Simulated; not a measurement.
## Cs_Zn (+1) in a 54-atom cell of ZnS (F-43m)

How does the lattice of ZnS (F-43m) respond to Cs_Zn at charge +1, and which states lie at the filling edge? The model is a cell of 54 host atoms with 1 Zn taken out and 1 Cs put in.

Calculated with an electronic-structure code; plane-wave PAW DFT, r2SCAN; relaxation and single points of a defect supercell at fixed charge in a uniform background.

**1. Set-up**

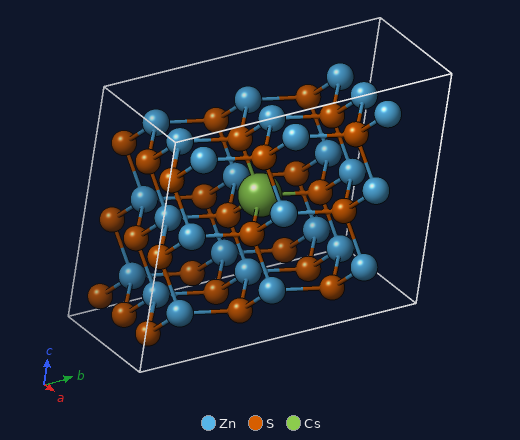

Start, viewed slightly off an axis; zinc blue, sulfur orange, caesium green.

The cell holds 54 atoms: 26 Zn, 27 S and 1 Cs. Its edges and angles: a = 11.435 Å, b = 11.435 Å, c = 11.435 Å, α = 60.0°, β = 60.0°, γ = 60.0°. It derives from ZnS (space group F-43m). Nearest the centre at fractional (0.667, 0.333, 0.667): Cs47 at 0.00 Å, S22 at 2.33 Å, S40 at 2.33 Å, S24 at 2.33 Å, S28 at 2.33 Å, Zn43 at 3.81 Å, Zn35 at 3.81 Å, Zn11 at 3.81 Å. The cell carries charge +1.

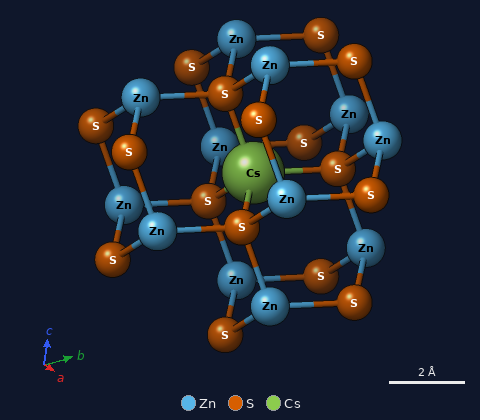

The atoms within 5 Å of the centre.

Known beforehand: the electronic dielectric constant, 6.09, and the static one, 9.21, computed on the host (DFPT, PBEsol, on the r2SCAN cell), and a cell off the functional's own equilibrium shifts the ionic part.

The cell's shortest repeat is 11.4 Å.

The total moment is held at 2 μB.

**2. Geometry, r2SCAN**

Random displacements of about 0.05 Å break the site symmetry at the start, so that the relaxation can reach a distorted minimum if there is one. Forces are taken at one point at (¼, ¼, ¼). The cell holds 1 electron fewer than the neutral one, with a uniform background that keeps it neutral on the whole. The moment is locked at 2 μB to get this spin state; other moments, where tried, are runs of their own.

Input file qp1_M2.relax/input.yaml:

```yaml
crystal:
  lattice:
    - [0.0, 8.08548368, 8.08548368]
    - [8.08548368, 0.0, 8.08548368]
    - [8.08548368, 8.08548368, 0.0]
  atoms:
    - { symbol: Zn, position: [0.0, 0.0, 0.0] }
    - { symbol: S, position: [0.25, 0.25, 0.25] }
    - { symbol: Zn, position: [0.0, 0.0, 0.33333333] }
    - { symbol: S, position: [0.25, 0.25, 0.58333333] }
    - { symbol: Zn, position: [0.0, 0.0, 0.66666667] }
    - { symbol: S, position: [0.25, 0.25, 0.91666667] }
    - { symbol: Zn, position: [0.0, 0.33333333, 0.0] }
    - { symbol: S, position: [0.25, 0.58333333, 0.25] }
    - { symbol: Zn, position: [0.0, 0.33333333, 0.33333333] }
    - { symbol: S, position: [0.25, 0.58333333, 0.58333333] }
    - { symbol: Zn, position: [0.0, 0.33333333, 0.66666667] }
    - { symbol: S, position: [0.25, 0.58333333, 0.91666667] }
    - { symbol: Zn, position: [0.0, 0.66666667, 0.0] }
    - { symbol: S, position: [0.25, 0.91666667, 0.25] }
    - { symbol: Zn, position: [0.0, 0.66666667, 0.33333333] }
    - { symbol: S, position: [0.25, 0.91666667, 0.58333333] }
    - { symbol: Zn, position: [0.0, 0.66666667, 0.66666667] }
    - { symbol: S, position: [0.25, 0.91666667, 0.91666667] }
    - { symbol: Zn, position: [0.33333333, 0.0, 0.0] }
    - { symbol: S, position: [0.58333333, 0.25, 0.25] }
    - { symbol: Zn, position: [0.33333333, 0.0, 0.33333333] }
    - { symbol: S, position: [0.58333333, 0.25, 0.58333333] }
    - { symbol: Zn, position: [0.33333333, 0.0, 0.66666667] }
    - { symbol: S, position: [0.58333333, 0.25, 0.91666667] }
    - { symbol: Zn, position: [0.33333333, 0.33333333, 0.0] }
    - { symbol: S, position: [0.58333333, 0.58333333, 0.25] }
    - { symbol: Zn, position: [0.33333333, 0.33333333, 0.33333333] }
    - { symbol: S, position: [0.58333333, 0.58333333, 0.58333333] }
    - { symbol: Zn, position: [0.33333333, 0.33333333, 0.66666667] }
    - { symbol: S, position: [0.58333333, 0.58333333, 0.91666667] }
    - { symbol: Zn, position: [0.33333333, 0.66666667, 0.0] }
    - { symbol: S, position: [0.58333333, 0.91666667, 0.25] }
    - { symbol: Zn, position: [0.33333333, 0.66666667, 0.33333333] }
    - { symbol: S, position: [0.58333333, 0.91666667, 0.58333333] }
    - { symbol: Zn, position: [0.33333333, 0.66666667, 0.66666667] }
    - { symbol: S, position: [0.58333333, 0.91666667, 0.91666667] }
    - { symbol: Zn, position: [0.66666667, 0.0, 0.0] }
    - { symbol: S, position: [0.91666667, 0.25, 0.25] }
    - { symbol: Zn, position: [0.66666667, 0.0, 0.33333333] }
    - { symbol: S, position: [0.91666667, 0.25, 0.58333333] }
    - { symbol: Zn, position: [0.66666667, 0.0, 0.66666667] }
    - { symbol: S, position: [0.91666667, 0.25, 0.91666667] }
    - { symbol: Zn, position: [0.66666667, 0.33333333, 0.0] }
    - { symbol: S, position: [0.91666667, 0.58333333, 0.25] }
    - { symbol: Zn, position: [0.66666667, 0.33333333, 0.33333333] }
    - { symbol: S, position: [0.91666667, 0.58333333, 0.58333333] }
    - { symbol: Cs, position: [0.66666667, 0.33333333, 0.66666667] }
    - { symbol: S, position: [0.91666667, 0.58333333, 0.91666667] }
    - { symbol: Zn, position: [0.66666667, 0.66666667, 0.0] }
    - { symbol: S, position: [0.91666667, 0.91666667, 0.25] }
    - { symbol: Zn, position: [0.66666667, 0.66666667, 0.33333333] }
    - { symbol: S, position: [0.91666667, 0.91666667, 0.58333333] }
    - { symbol: Zn, position: [0.66666667, 0.66666667, 0.66666667] }
    - { symbol: S, position: [0.91666667, 0.91666667, 0.91666667] }
  host:
    repeats: [3, 3, 3]
    atoms:
      - { symbol: Zn, position: [0.0, 0.0, 0.0] }
      - { symbol: S, position: [0.75, 0.75, 0.75] }
total_charge: 1
basis:
  ecutwfc: 500
  xc_grid: 2
hamiltonian:
  xc: r2scan
  pseudopotentials: { kind: paw, paw: { folder: soft_1 } }
kpoints:
  mp_grid: { grid: [1, 1, 1], shift: [0.25, 0.25, 0.25] }
magnetization:
  spin_polarized: true
  initial_magnetization: 2
  spin_locking: { lock_magnetization: hard }
scf:
  occupations: { method: fixed }
  max_iter: 80
output:
  forces: true
  charged_corrections:
    epsilon: 6.09
    static_epsilon: 9.21
    defect_position: [0.666667, 0.333333, 0.666667]
relax:
  f_tol: 0.02
  max_steps: 80
  random_displacement: { amplitude: 0.05, seed: 6601 }
checkpoint:
  write: "../qp1_M2.relax.run"
  compress: false
  write_wavefunctions: true
  write_every: 100000
```

Run with:

```bash
> dft run input.yaml --threads 4 --pin off --max-ram 15073MiB --backend cpu --events-out ev --progress --plain --runs-dir out
```

Numbers of over 12 decimals in the logs are rounded to 6 here.

What it wrote:

```text
[... repeated set-up lines and file paths are left out, and long positions are rounded to six places ...]
Warning: This run holds its total moment fixed (magnetization.spin_locking.lock_magnetization: hard) and mixes its density by anderson or broyden (scf.mixing.algorithm, typed or taken by auto). [...]
Engine: dft, aarch64-unknown-linux-gnu
Pseudopotentials: kind: paw
Pseudopotential: Zn, paw, valence charge 12, recommended cutoff 500 eV (meta_gga), soft_1/Zn.paw
Pseudopotential: S, paw, valence charge 6, recommended cutoff 500 eV (meta_gga), soft_1/S.paw
Pseudopotential: Cs, paw, valence charge 9, recommended cutoff 500 eV (meta_gga), soft_1/Cs.paw
Functional definition: r2SCAN
  parameter k0 = 0.174
  parameter k1 = 0.065
  parameter a1 = 4.9479
  exchange = r2scan_x(k0 = k0, k1 = k1, a1 = a1)
  correlation = r2scan_c
Crystal: 54 atoms, lattice volume = 1057.178 Å³
Basis set: ecut = 500 eV, 26813 PW (Γ), exchange–correlation on 180×180×180 points (8 copies of the dense FFT grid, shifted against one another)
Bands: 296, of which v1, the nominal top of the filled ones, is band 241 counted from 1 (240 counted from 0)
Symmetry: 1 space group operations
k-points: 1
Non-local potential: Zn, projectors of the file, l = 0: 2, l = 1: 2, l = 2: 3, l = 3: 1
Non-local potential: S, projectors of the file, l = 0: 2, l = 1: 2, l = 2: 1
Non-local potential: Cs, projectors of the file, l = 0: 3, l = 1: 2, l = 2: 2, l = 3: 2
PAW form: soft (Blöchl's): semilocal exchange-correlation on the pseudo side does not see the compensation charge
PAW frozen core: Zn, regenerated for the run's functional (the file was generated under x = pbe(κ = 0.804, μ = 0.219515), c = pbe(β = 0.066725))
PAW frozen core: S, regenerated for the run's functional (the file was generated under x = pbe(κ = 0.804, μ = 0.219515), c = pbe(β = 0.066725))
PAW frozen core: Cs, regenerated for the run's functional (the file was generated under x = pbe(κ = 0.804, μ = 0.219515), c = pbe(β = 0.066725))
PAW one-centre angular grid: Zn, 590 points (default); XC on 160 Gauss nodes
PAW one-centre angular grid: S, 302 points (default); XC on 160 Gauss nodes
PAW one-centre angular grid: Cs, 302 points (default); XC on 160 Gauss nodes
Initial density: superposition of atomic densities (chi_scale 0.1, normalization cell, long waves kept (reshape's long-wave potential 0.06 eV rms))
Starting moments: Σ|m| = 2 μB on 54 of 54 sites
Initial wavefunctions: pseudopotential atomic-orbital guess
Functional: x = r2scan, c = r2scan; τ floored in thin density (d = 2e-4 eV/Å³)
SCF iter   1: F=—  HF=-116660.136044 eV  |F-HF|=—  |Δ(HF+E_count)|=         —  Δρ=3.14e-2 (↑2.88e-2 ↓3.14e-2)  dr2=3.63e1  dr2_τ=1.65e-1  dr2_m=5.37e-2  M=2.000 μB ∫|m|=2.032 μB  β_m=1.20  ethr=3.10e-3  ⟨swp⟩=7.0  Hψ=2660  notcnv=0  defer=98
preconditioner: auto → Resta (q_TF=auto, 2.394 Å⁻¹)  ε∞=5.4  [insulator: Δε(μ)=0.270 eV  Ē_g=11.901 eV  n_scr=258 (ndim 8)  ℏωp=25.1 eV  f_vac=0.000  ε∞_Penn≈5.4]
spin=Collinear: Resta preconditioning applied to the charge; magnetization (m = ρ↑ − ρ↓) channel mixes plain (no charge-response kernel on spin).
SCF iter   2: F=—  HF=-116655.540492 eV  |F-HF|=—  |Δ(HF+E_count)|=    4.60e0  Δρ=1.73e-2 (↑1.73e-2 ↓1.71e-2)  dr2=9.79e0  dr2_τ=3.20e-2  dr2_m=1.23e-1  M=2.000 μB ∫|m|=2.292 μB  β_m=1.20  ethr=3.10e-3  ⟨swp⟩=3.0  Hψ=1012  notcnv=0  defer=106  κ⁻¹=1.0e0(r=1)
SCF iter   3: F=—  HF=-116655.327531 eV  |F-HF|=—  |Δ(HF+E_count)|=   2.13e-1  Δρ=8.55e-3 (↑8.23e-3 ↓8.55e-3)  dr2=2.51e0  dr2_τ=6.31e-3  dr2_m=3.40e-2  M=2.000 μB ∫|m|=2.302 μB  β_m=1.20  ethr=2.03e-3  ⟨swp⟩=3.5  Hψ=990  notcnv=0  defer=105  κ⁻¹=7.3e-2(r=2)
SCF iter   4: F=—  HF=-116655.227175 eV  |F-HF|=—  |Δ(HF+E_count)|=   1.00e-1  Δρ=4.35e-3 (↑4.35e-3 ↓4.12e-3)  dr2=7.11e-1  dr2_τ=2.18e-3  dr2_m=8.31e-3  M=2.000 μB ∫|m|=2.169 μB  β_m=1.20  ethr=5.20e-4  ⟨swp⟩=2.5  Hψ=1106  notcnv=0  defer=106  κ⁻¹=2.7e-2(r=3)
SCF iter   5: F=—  HF=-116655.309027 eV  |F-HF|=—  |Δ(HF+E_count)|=   8.19e-2  Δρ=2.31e-3 (↑2.01e-3 ↓2.31e-3)  dr2=1.71e-1  dr2_τ=9.07e-4  dr2_m=5.90e-3  M=2.000 μB ∫|m|=2.136 μB  β_m=1.20  ethr=1.48e-4  ⟨swp⟩=3.0  Hψ=980  notcnv=0  defer=106  κ⁻¹=5.7e-3(r=4)
SCF iter   6: F=—  HF=-116655.356159 eV  |F-HF|=—  |Δ(HF+E_count)|=   4.71e-2  Δρ=3.01e-3 (↑1.46e-3 ↓3.01e-3)  dr2=2.49e-1  dr2_τ=1.09e-3  dr2_m=1.17e-2  M=2.000 μB ∫|m|=2.131 μB  β_m=1.20  ethr=3.55e-5  ⟨swp⟩=2.5  Hψ=979  notcnv=0  defer=106  κ⁻¹=2.1e-3(r=5)
SCF iter   7: F=—  HF=-116655.352201 eV  |F-HF|=—  |Δ(HF+E_count)|=   3.96e-3  Δρ=2.97e-3 (↑1.48e-3 ↓2.97e-3)  dr2=2.28e-1  dr2_τ=1.14e-3  dr2_m=1.24e-2  M=2.000 μB ∫|m|=2.137 μB  β_m=1.20  ethr=3.55e-5  ⟨swp⟩=2.0  Hψ=705  notcnv=0  defer=106  κ⁻¹=3.2e-5(r=6)
SCF iter   8: F=—  HF=-116655.356977 eV  |F-HF|=—  |Δ(HF+E_count)|=   4.78e-3  Δρ=3.69e-3 (↑1.52e-3 ↓3.69e-3)  dr2=3.29e-1  dr2_τ=2.15e-3  dr2_m=2.37e-2  M=2.000 μB ∫|m|=2.158 μB  β_m=1.20  ethr=3.55e-5  ⟨swp⟩=3.0  Hψ=981  notcnv=0  defer=106  κ⁻¹=3.2e-5(r=7)
SCF iter   9: F=—  HF=-116655.335578 eV  |F-HF|=—  |Δ(HF+E_count)|=   2.14e-2  Δρ=1.12e-3 (↑1.12e-3 ↓1.00e-3)  dr2=3.11e-2  dr2_τ=2.39e-4  dr2_m=1.95e-3  M=2.000 μB ∫|m|=2.154 μB  β_m=1.20  ethr=3.55e-5  ⟨swp⟩=4.0  Hψ=1515  notcnv=0  defer=106  κ⁻¹=2.9e-5(r=8)
SCF iter  10: F=—  HF=-116655.342709 eV  |F-HF|=—  |Δ(HF+E_count)|=   7.13e-3  Δρ=1.48e-3 (↑5.35e-4 ↓1.48e-3)  dr2=4.13e-2  dr2_τ=4.36e-4  dr2_m=5.27e-3  M=2.000 μB ∫|m|=2.145 μB  β_m=1.20  ethr=6.46e-6  ⟨swp⟩=3.0  Hψ=981  notcnv=0  defer=106  κ⁻¹=9.0e-5(r=8)
SCF iter  11: F=—  HF=-116655.348848 eV  |F-HF|=—  |Δ(HF+E_count)|=   6.14e-3  Δρ=1.45e-3 (↑2.91e-4 ↓1.45e-3)  dr2=4.15e-2  dr2_τ=4.11e-4  dr2_m=4.88e-3  M=2.000 μB ∫|m|=2.137 μB  β_m=1.20  ethr=6.46e-6  ⟨swp⟩=3.0  Hψ=981  notcnv=0  defer=106  κ⁻¹=3.0e-4(r=8)
SCF iter  12: F=—  HF=-116655.350812 eV  |F-HF|=—  |Δ(HF+E_count)|=   1.96e-3  Δρ=3.65e-4 (↑1.43e-4 ↓3.65e-4)  dr2=2.82e-3  dr2_τ=3.25e-5  dr2_m=3.48e-4  M=2.000 μB ∫|m|=2.135 μB  β_m=1.20  ethr=6.46e-6  ⟨swp⟩=3.5  Hψ=1433  notcnv=0  defer=106  κ⁻¹=5.7e-4(r=8)
SCF iter  13: F=—  HF=-116655.351921 eV  |F-HF|=—  |Δ(HF+E_count)|=   1.11e-3  Δρ=1.45e-4 (↑9.72e-5 ↓1.45e-4)  dr2=5.37e-4  dr2_τ=4.23e-6  dr2_m=2.96e-5  M=2.000 μB ∫|m|=2.135 μB  β_m=1.20  ethr=5.85e-7  ⟨swp⟩=2.5  Hψ=1343  notcnv=0  defer=106  κ⁻¹=2.8e-4(r=8)
SCF iter  14: F=—  HF=-116655.352078 eV  |F-HF|=—  |Δ(HF+E_count)|=   1.58e-4  Δρ=8.86e-5 (↑7.66e-5 ↓8.86e-5)  dr2=2.64e-4  dr2_τ=9.40e-7  dr2_m=2.60e-6  M=2.000 μB ∫|m|=2.134 μB  β_m=1.20  ethr=1.11e-7  ⟨swp⟩=3.0  Hψ=1186  notcnv=0  defer=106  κ⁻¹=7.0e-5(r=8)
[...]
relax step  12: F+E_penalty+E_count = -116663.62805942 eV  Δ(F+E_penalty+E_count) = -7.994e-3 eV  max|allowed force component| = 8.631e-2 eV/Å  Δτ_max = 0.1019 Å  (9 SCF iters, dr2 threshold 2.42e-5 eV, accepted)
relax step  13: F+E_penalty+E_count = -116663.63299125 eV  Δ(F+E_penalty+E_count) = -4.932e-3 eV  max|allowed force component| = 1.848e-2 eV/Å  Δτ_max = 0.0212 Å  (10 SCF iters, dr2 threshold 1.16e-6 eV, accepted)
iter 1 solved again at ethr=5.80e-11 eV; its pass at ethr=3.10e-3 eV (dr2=2.80e-7 eV) is discarded
SCF iter   1: F=—  HF=-116663.632991 eV  |F-HF|=—  |Δ(HF+E_count)|=         —  Δρ=2.64e-6 (↑2.42e-6 ↓2.64e-6)  dr2=2.79e-7  dr2_τ=1.11e-9  dr2_m=2.79e-9  M=2.000 μB ∫|m|=2.245 μB  β_m=1.20  ethr=5.80e-11  ⟨swp⟩=1.0  Hψ=1498  notcnv=0  defer=98
SCF iter   2: F=—  HF=-116663.632991 eV  |F-HF|=—  |Δ(HF+E_count)|=   4.94e-8  Δρ=1.93e-6 (↑1.85e-6 ↓1.93e-6)  dr2=1.75e-7  dr2_τ=4.87e-10  dr2_m=3.93e-10  M=2.000 μB ∫|m|=2.245 μB  β_m=1.20  ethr=5.80e-11  ⟨swp⟩=2.0  Hψ=526  notcnv=0  defer=98  κ⁻¹=1.0e0(r=1)
SCF iter   3: F=—  HF=-116663.632991 eV  |F-HF|=—  |Δ(HF+E_count)|=   6.38e-8  Δρ=8.01e-7 (↑8.01e-7 ↓7.97e-7)  dr2=3.64e-8  dr2_τ=2.71e-10  dr2_m=1.10e-9  M=2.000 μB ∫|m|=2.245 μB  β_m=1.20  ethr=2.07e-11  ⟨swp⟩=2.0  Hψ=2053  notcnv=0  κ⁻¹=7.4e-2(r=2)
SCF iter   4: F=-116663.632991 eV  HF=-116663.632991 eV  |F-HF|=4.38e-9  |Δ(HF+E_count)|=   1.51e-8  Δρ=6.77e-7 (↑4.77e-7 ↓6.77e-7)  dr2=2.48e-8  dr2_τ=8.65e-11  dr2_m=4.46e-10  M=2.000 μB ∫|m|=2.245 μB  ethr=7.55e-12  ⟨swp⟩=3.0  Hψ=1560  notcnv=0
SCF 14 converged in 4 iterations: F = -116663.632991 eV  dr2 = 2.48e-8
relax step  14: F+E_penalty+E_count = -116663.63299134 eV  Δ(F+E_penalty+E_count) = -8.482e-8 eV  max|allowed force component| = 1.836e-2 eV/Å  Δτ_max = 0.0000 Å  (4 SCF iters, accepted)
NSCF: frozen V_eff on 1 k-points
the band table was solved once a step of the walk had ended and its energy, with any forces and stress, was formed, with the checks that follow a solve (2625 applications of the Hamiltonian). They found nothing against the state; [...]
iter 1 solved again at ethr=5.14e-12 eV; its pass at ethr=3.10e-3 eV (dr2=2.48e-8 eV) is discarded
SCF iter   1: F=—  HF=-116663.632991 eV  |F-HF|=—  |Δ(HF+E_count)|=         —  Δρ=6.78e-7 (↑4.77e-7 ↓6.78e-7)  dr2=2.48e-8  dr2_τ=8.68e-11  dr2_m=4.51e-10  M=2.000 μB ∫|m|=2.245 μB  β_m=1.20  ethr=5.14e-12  ⟨swp⟩=2.0  Hψ=2124  notcnv=0
SCF iter   2: F=-116663.632991 eV  HF=-116663.632991 eV  |F-HF|=3.46e-9  |Δ(HF+E_count)|=   1.47e-9  Δρ=4.80e-7 (↑4.14e-7 ↓4.80e-7)  dr2=1.71e-8  dr2_τ=2.66e-11  dr2_m=4.30e-11  M=2.000 μB ∫|m|=2.245 μB  ethr=5.14e-12  ⟨swp⟩=3.0  Hψ=1555  notcnv=0
SCF 15 converged in 2 iterations: F = -116663.632991 eV  dr2 = 1.71e-8
NSCF: frozen V_eff on 1 k-points
the band table was solved once a step of the walk had ended and its energy, with any forces and stress, was formed, with the checks that follow a solve (1816 applications of the Hamiltonian). They found nothing against the state; [...]
SCF converged after 2 iterations
Stability not checked: this state was not tested for a lower state beside it, because the mixer in use, unlike msr1, does not test its closes by its own steps (another_mixer; see scf.mixing.algorithm and scf.lower_state_search)
Magnetization: 2.0000 μB (242.0000 up, 240.0000 down)
Absolute magnetization: 2.2491 μB (∫|ρ↑−ρ↓|, with the PAW one-centre terms)
Spin contamination: 0.0083 ħ² per cell (⟨S²⟩ above its minimum at these occupations)
Per-site moments (μB) at R_I (Å): [(0.000476151, 0.961017), (0.097602, 0.958628), (0.000145253, 0.961428), [... 51 left out ...]
Free energy (F): -116663.632991 eV
Harris-Foulkes:  -116663.632991 eV  (|F-HF|=3.46e-9)
Internal energy: -116663.632991 eV  (E = F + TS)
E sigma→0 (E₀):  -116663.632991 eV
Fermi energy:    5.827240 (↑ 5.827240, ↓ 5.694016) eV
--- Per-component energies (eV) ---
  E_band       = 23.101120
  E_kinetic    = 6810.345003
  E_local      = -59743.267599  (includes V_loc(G=0)·N_el)
  E_nonlocal   = 22430.303222
  E_hartree    = 22922.088988
  E_xc         = -4254.246370
  E_vxc        = -3890.162865  (∫ρ·V_xc dr)
  E_paw        = -71567.199744  (= ΣΔE_a)
  E_vpaw       = -11616.115192  (= ΣTr[D̂ρ^β])
  E_aug_tail   = 0.001862  (compensation charges beyond the density's cutoff)
  E_vtau       = 187.818767  (kinetic-family band-sum trace: ∫τ·v_τ [+ j·A + Jᵃ·Aᵃ] dr)
  E_ewald      = -33253.996493
  E_core_change = -7.661860  (= ΣΔE_core)
  E_smearing   = -0.000000  (= −TS)
  E_closure    = 0.000000  (closes the sum)
  E_deformation_potential = 12.283164  (in the stress; not in F)
  Σ components = -116663.632991   (vs F -116663.632991, Δ=0.00e0)
--- Forces (eV/Å), atoms counted from 1 ---
  atom   1  Zn     0.01354992    -0.00592753     0.00844400
  atom   2  S      0.00571225    -0.00168804    -0.00976418
  [... 8 atoms left out ...]
  atom  11  Zn     0.00950658    -0.00263021    -0.00398254
  [... 10 atoms left out ...]
  atom  22  S      0.00475092    -0.00119763    -0.00148051
  [... 1 atom left out ...]
  atom  24  S     -0.00712342    -0.01831851     0.00459284
  atom  25  Zn     0.00877097     0.01835337     0.00642406
  [... 2 atoms left out ...]
  atom  28  S     -0.00738427     0.00563126    -0.01799105
  [... 6 atoms left out ...]
  atom  35  Zn     0.00266033     0.00452051     0.01479518
  [... 4 atoms left out ...]
  atom  40  S     -0.00135509     0.00518684     0.00396439
  [... 2 atoms left out ...]
  atom  43  Zn    -0.00188026     0.00637018     0.01230741
  [... 3 atoms left out ...]
  atom  47  Cs     0.00697536    -0.00357635    -0.00339091
  [... 5 atoms left out ...]
  atom  53  Zn    -0.00209726     0.00667087     0.00311850
  [... 1 atom left out ...]
  max |Σ_I F_I| component: 1.24e-3 eV/Å
--- Charged-cell corrections in eV (Makov–Payne, q = +1.000 e, ε = 9.210) ---
  F (periodic)     = -116663.632991  (uncorrected; the corrections below are reported, never added to it)
  E_corr1          = +0.221642  (monopole, q²α_M/2εL)
  F Makov-Payne    = -116663.411349  (F + E_corr1; no measured alignment; for a localised charge, not one spread in a band: unchecked)
  no potential alignment in this run, which stands beside a crystal: run the host's input off dft write-host-input, and read the two finished runs by dft place-levels (neither reads a slab, a wire or a sheet, whose cell leaves a vacuum)
--- Band table (eV) ---
  k-point 0 ↑: bands = ["-14.9666", "-7.9940", "-7.5850", "-7.5420", [... 288 left out ...] "13.0738", "13.0766", "13.1946", "13.2237"]
  k-point 0 ↓: bands = ["-14.8870", "-7.8858", "-7.5095", "-7.3248", [... 288 left out ...] "13.0904", "13.0948", "13.2321", "13.2517"]
--- Relaxed structure (14 steps of the walk, 14 accepted, 0 SCFs on fresh bases) ---
  F+E_penalty+E_count = -116663.63299134 eV   max|allowed force component| = 1.836e-2 eV/Å
  atoms:
    - { symbol: Zn, position: [-0.001323, -0.002992, -0.000774] }
    - { symbol: S, position: [0.249974, 0.249209, 0.253241] }
    [... 8 atoms left out ...]
    - { symbol: Zn, position: [0.017470, 0.329933, 0.663177] }
    [... 10 atoms left out ...]
    - { symbol: S, position: [0.585353, 0.252957, 0.586134] }
    [... 1 atom left out ...]
    - { symbol: S, position: [0.553964, 0.214613, 1.001173] }
    - { symbol: Zn, position: [0.320881, 0.330642, 0.004638] }
    [... 2 atoms left out ...]
    - { symbol: S, position: [0.553859, 0.668211, 0.547773] }
    [... 6 atoms left out ...]
    - { symbol: Zn, position: [0.320760, 0.671736, 0.663840] }
    [... 4 atoms left out ...]
    - { symbol: S, position: [0.990354, 0.221624, 0.554821] }
    [... 2 atoms left out ...]
    - { symbol: Zn, position: [0.663011, 0.328525, 0.021238] }
    [... 3 atoms left out ...]
    - { symbol: Cs, position: [0.688371, 0.366762, 0.699751] }
    [... 5 atoms left out ...]
    - { symbol: Zn, position: [0.663138, 0.687926, 0.661835] }
    [... 1 atom left out ...]
```

Run time: 21 min. Hardware: 4 threads of Arm Neoverse V1, shared host; peak memory 4.9 GiB.

[end of part 1 of 2]

[Logs are printed without paths, hosts, clocks, repeated set-up lines and the standing remarks that a program may print on its own settings, such as how far it seeks lower states.]

[Hosts, paths, dates, database ids (printed as entryN), source tags and the programs' standing remarks are cut or masked in the printed files.]

[A defect's name tells the site on which it was built; relaxed atoms can leave that site.]

[For some hosts the program warned that the k-mesh of the response run may be too coarse for force constants and the static dielectric constant; such warnings are not shown here.]
